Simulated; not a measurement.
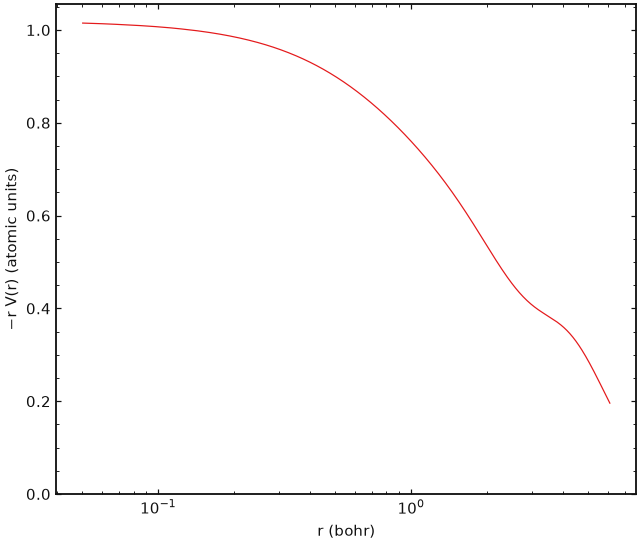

A free H atom in the configuration 1s1 (high spin). The calculation used the in-house radial solver at this level: scalar-relativistic Kohn-Sham, PBE, spin-polarised, spherical densities, finite nucleus.

The plot shows the screened charge −r V(r) of the Kohn-Sham potential of spin up.

Q: Read the plot.

Answer: Close to the nucleus it reaches 1.01, near the nuclear charge 1; inside the finite nucleus, left of the plot, it would fall to zero. It falls through 0.5, midway between the nuclear and the ionic charge, at r = 2.2 bohr, and stands at 0.20 at the end of the plot (r = 6.1 bohr); the net charge is 0. The exact potential would level off one unit above the net charge.

Time and hardware: the run behind this took 0.07 s on one thread (processor not recorded).
